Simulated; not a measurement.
# A series of single points on Ta

System: Ta (Fm-3m, 1 atom in the cell).
Method: Kohn-Sham DFT of a periodic cell, HSE06, built-in PAW, no spin polarisation.

The 5 runs differ only in the geometry, by an even scaling of the cell at fixed fractional positions. The structure derives from an entry of the Crystallography Open Database.

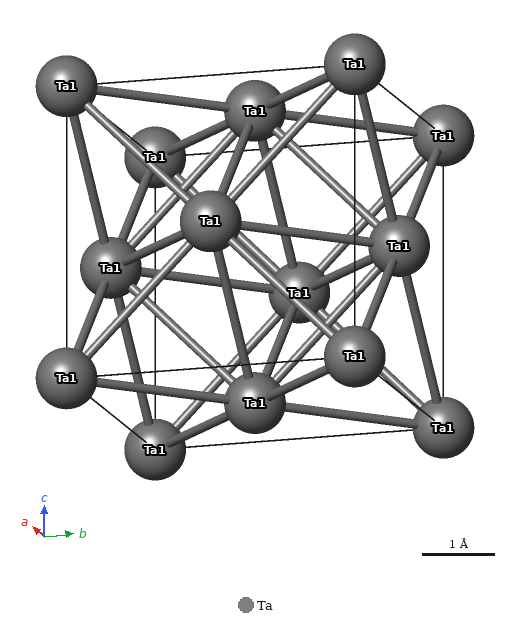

Figure 1. The structure of run 3 (ball-and-stick view of the cell 4 times as large as that of the calculation, set on its symmetry axes, seen at an oblique angle; atoms are numbered from 1 in the order of the input).

### Input of run 3
```yaml
crystal:
  lattice:
    - [0.0, 2.11, 2.11]
    - [2.11, 0.0, 2.11]
    - [2.11, 2.11, 0.0]
  atoms:
    - { symbol: Ta, position: [0.0, 0.0, 0.0] }
hamiltonian:
  xc: hse06
  pseudopotentials: { kind: paw }
kpoints:
  mp_grid: { grid: [6, 6, 6] }
scf:
  occupations: { method: fermi_dirac, width: 0.05 }
output:
  forces: true
  stress: true
  eigenvalues: true
```

Lattice vectors (Å) and fractional positions of run 3:
```
   0.000000    2.110000    2.110000
   2.110000    0.000000    2.110000
   2.110000    2.110000    0.000000
Ta  0.000000  0.000000  0.000000
```

Run 4 differs from it as follows:
```diff
-    - [0.0, 2.11, 2.11]
-    - [2.11, 0.0, 2.11]
-    - [2.11, 2.11, 0.0]
+    - [0.0, 2.1377663421, 2.1377663421]
+    - [2.1377663421, 0.0, 2.1377663421]
+    - [2.1377663421, 2.1377663421, 0.0]
```

### Results, with one run withheld

```csv
run,volume per atom (Å³),"free energy per atom, from the lowest run given (meV)",pressure (GPa)
1,17.661,34.12,12.39
2,18.412,0.18,2.34
3,18.788,0.00,−2.08
4,19.539,?,?
5,19.915,54.40,−12.78
```

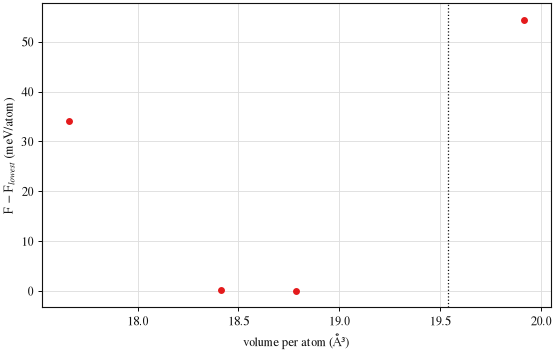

Figure 2. Free energy per atom of the runs given; the dotted line marks run 4.

Fit the runs given and predict run 4.

A quadratic polynomial in V^(−2/3) (the Birch–Murnaghan form), fitted to the 4 runs given, misses them by under 0.01 meV per atom. With x = V^(−2/3) − 0.14212 Å⁻², it reads F = −1.0698 − 840.28 x + 1.3943e+06 x² (meV per atom). At run 4 it gives 27.97 meV per atom, and the run itself gives 28.06. The slope of the fit gives a pressure −dF/dV of −9.61 GPa there, and the run prints −9.61 GPa. The fit has its minimum at 18.605 Å³ per atom, where V d²F/dV² gives 216 GPa: the bulk modulus at this level, since symmetry fixes the shape and the positions.

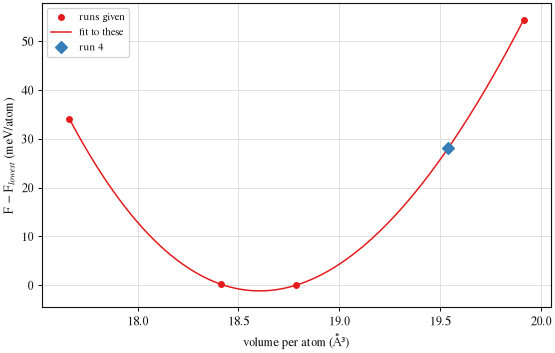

Figure 3. The fit and the withheld run.

### Output, shortened to warnings, some set-up lines, iterations and results (run 4)
```
Warning: output.stress: scf.convergence.dr2_threshold = 1e-7 eV (the SCF's general default) is looser than the 1e-10 eV advised for a printed stress (1e-10 eV for each atom of the cell: 1). What an SCF threshold leaves in a stress goes as its square root, and in the free energy as the threshold itself, and one threshold admits the most on a small cell: of the crystals measured, under no hybrid …
Warning: output.stress: scf.exx.energy_threshold = 1e-6 eV is looser than the 1e-8 eV advised for a stress under a hybrid functional (1e-8 eV for each atom of the cell: 1). Every SCF of the exchange loop can meet its threshold on dr2 while the loop round them stops early: no threshold on dr2 bounds what that leaves in the stress. Set scf.exx.energy_threshold to 1e-8 eV or tighter. The threshold …
Basis set: ecut = 420 eV, 387 PW (Γ), exchange–correlation on 48×48×48 points (8 copies of the dense FFT grid, shifted against one another)
Symmetry: 48 space group operations
k-points: 16 of 216
Initial density: superposition of atomic densities (neutral atoms: chi_scale 0, normalization atom), corrected by the library's trained network
[...]
SCF iter   1: F=—  HF=-9932.010008 eV  |F-HF|=—  |Δ(HF+E_count)|=         —  Δρ=5.90e-3  dr2=6.60e-3  ethr=1.77e-3  ⟨swp⟩=6.6  Hψ=702  notcnv=0
SCF iter   2: F=—  HF=-9932.007273 eV  |F-HF|=—  |Δ(HF+E_count)|=   2.73e-3  Δρ=1.76e-3  dr2=3.00e-4  ethr=2.32e-6  ⟨swp⟩=2.0  Hψ=772  notcnv=0
SCF iter   3: F=—  HF=-9932.007293 eV  |F-HF|=—  |Δ(HF+E_count)|=   1.97e-5  Δρ=5.55e-4  dr2=1.61e-5  ethr=2.31e-6  ⟨swp⟩=3.0  Hψ=337  notcnv=0
SCF iter   4: F=—  HF=-9932.007309 eV  |F-HF|=—  |Δ(HF+E_count)|=   1.62e-5  Δρ=2.92e-5  dr2=8.56e-8  ethr=1.24e-7  ⟨swp⟩=2.0  Hψ=602  notcnv=0
SCF iter   5: F=-9932.007309 eV  HF=-9932.007309 eV  |F-HF|=1.60e-10  |Δ(HF+E_count)|=   1.65e-8  Δρ=1.22e-6  dr2=6.49e-11  ethr=6.59e-10  ⟨swp⟩=3.0  Hψ=320  notcnv=0
[... 6 lines ...]
SCF 2 stopped early in 5 iterations: F = -9932.489929 eV  dr2 = 1.74e-6
SCF iter   1: F=—  HF=-9932.489901 eV  |F-HF|=—  |Δ(HF+E_count)|=         —  Δρ=9.45e-5  dr2=9.28e-7  ethr=3.94e-7  ⟨swp⟩=4.1  Hψ=525  notcnv=0
SCF iter   2: F=—  HF=-9932.489901 eV  |F-HF|=—  |Δ(HF+E_count)|=   3.99e-7  Δρ=2.60e-5  dr2=5.32e-8  ethr=5.89e-9  ⟨swp⟩=3.0  Hψ=354  notcnv=0
SCF iter   3: F=-9932.489901 eV  HF=-9932.489901 eV  |F-HF|=2.01e-9  |Δ(HF+E_count)|=   1.47e-7  Δρ=6.29e-6  dr2=4.01e-9  ethr=2.15e-10  ⟨swp⟩=3.4  Hψ=402  notcnv=0
SCF 3 converged in 3 iterations: F = -9932.489901 eV  dr2 = 4.01e-9
  Residual-converged pass: ⟨swp⟩=2.8  Hψ=299  notcnv=0  max |occ|·‖R‖ = 2.4e-6 eV (tolerance 2.4e-6 eV)  dr2=4.00e-9  dr2_onsite=3.09e-10  max |Δocc| = 7.4e-12
hybrid outer 2: dexx = +2.496e-7 eV, tail = 1.35e-8 eV, Δε = 1.39e-3 eV (about 5.50e-5 eV left of the loop's levels)
hybrid SCF converged: 2 outer / 8 inner (+5 warm-up), last move |dexx| = 2.50e-7 eV, tail = 1.35e-8 eV
Stability not checked: this state was not tested for a lower state beside it, because the functional holds exact exchange (a hybrid, or Hartree-Fock), whose exchange loop this test does not read (fock_operator; see scf.lower_state_search)
Free energy (F): -9932.489901 eV
Frozen-core exchange: fock
Harris-Foulkes:  -9932.489901 eV  (|F-HF|=2.01e-9)
Internal energy: -9932.483665 eV  (E = F + TS)
E sigma→0 (E₀):  -9932.486783 eV
Entropy (-TS):   -0.006236 eV (-6.236 meV/atom)
Fermi energy:    17.378237 eV
--- Per-component energies (eV) ---
  E_band       = -150.433455
  E_kinetic    = 361.433666
  E_local      = -588.113789  (includes V_loc(G=0)·N_el)
  E_nonlocal   = 15.744231
  E_hartree    = 199.783368
  E_xc         = -173.421353
  E_vxc        = -160.923338  (∫ρ·V_xc dr)
  E_exx        = -35.483382  (= α·E_x^exact, valence–valence)
  E_paw        = -8404.271735  (= ΣΔE_a)
  E_vpaw       = -107.173569  (= ΣTr[D̂ρ^β])
  E_aug_tail   = 0.000134  (compensation charges beyond the density's cutoff)
  E_ewald      = -1304.801819
  E_core_change = -3.352986  (= ΣΔE_core)
  E_smearing   = -0.006236  (= −TS)
  E_closure    = 0.000000  (closes the sum)
  Σ components = -9932.489901   (vs F -9932.489901, Δ=1.82e-12)
--- Forces (eV/Å), atoms counted from 1 ---
  atom   1  Ta     0.00000000    -0.00000000     0.00000000
  max |Σ_I F_I| component: 2.63e-30 eV/Å
--- Stress (GPa, compression-positive) ---
       -9.613694       0.000000      -0.000000
        0.000000      -9.613694       0.000000
       -0.000000       0.000000      -9.613694
  P = ⅓ Tr σ = -9.6137 GPa (-96.137 kbar)
```

The program warns: the exchange loop's threshold is looser than advised for the stress; the SCF threshold is looser than advised for the printed stress. Spin–orbit coupling is left out, which matters for Ta.

Run times: 5 timed runs behind this (HSE06 single point) took 8.2 to 12 s of wall time each (median 10 s), on one NVIDIA H100 GPU, with 2 threads of AMD EPYC 7R13 (Zen 3). The hosts were shared with other jobs. The program was a development build.
